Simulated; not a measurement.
# Simulated emission lines of S₂Br₂

S₂Br₂ in the orthorhombic space group Aea2; a = 13.490 Å, b = 6.788 Å and c = 5.245 Å. Calculated with the LDA functional (a plane-wave cutoff of 420 eV and 2 × 6 × 6 k-points); the density of states was taken on 4 × 10 × 10 k-points. Each emission line was made from the density of states around the emitting atom, broadened by 0.2 eV (Gaussian, full width), by the core hole's lifetime and by 0.03 eV more for each eV of depth, for the lifetime of the hole that is left in the band, without transition matrix elements; energies count from the valence-band top, not from the core level.

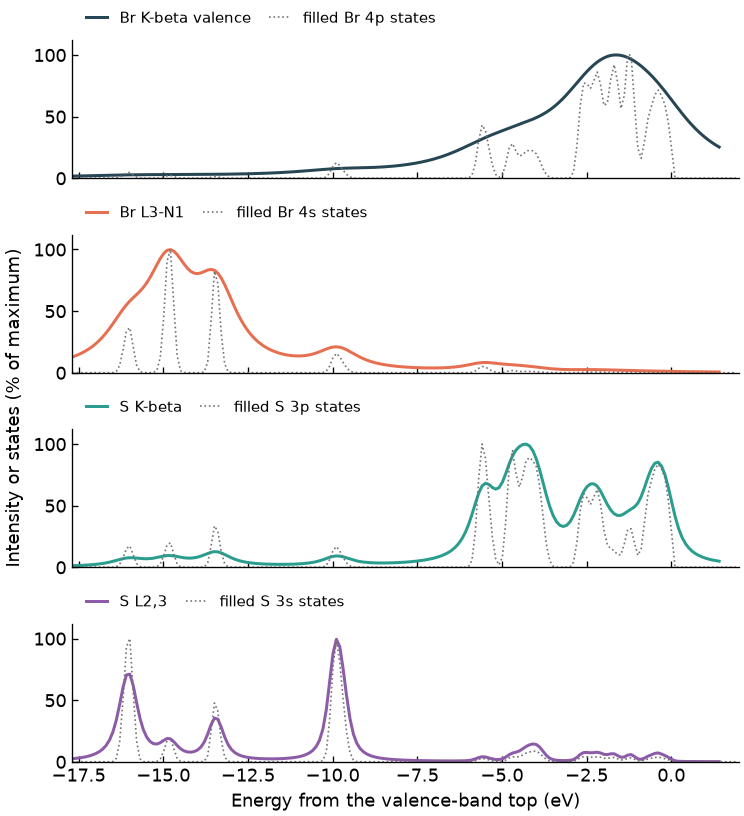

Maxima of at least 15 % of a line's height: Br K-beta valence at −1.6 eV; Br L3-N1 at −14.8 eV (100 %), −13.6 eV (84 %) and −9.9 eV (21 %); S K-beta at −5.5 eV (68 %), −4.3 eV (100 %), −2.3 eV (68 %) and −0.4 eV (85 %); S L2,3 at −16.0 eV (72 %), −14.9 eV (19 %), −13.5 eV (36 %) and −9.9 eV (100 %). Each line shows only some of the states around its own atom: Br K-beta valence the p states of Br; Br L3-N1 the s states of Br; S K-beta the p states of S; S L2,3 the s and d states of S (this run's projection holds S 3s alone).

The run (SCF, bands and DOS, LDA, SBr, 8 atoms, k-mesh 2×6×6, cutoff 420 eV, dense mesh 4×10×10) took 1.8 min on 2 threads of Arm Neoverse V2, shared host.
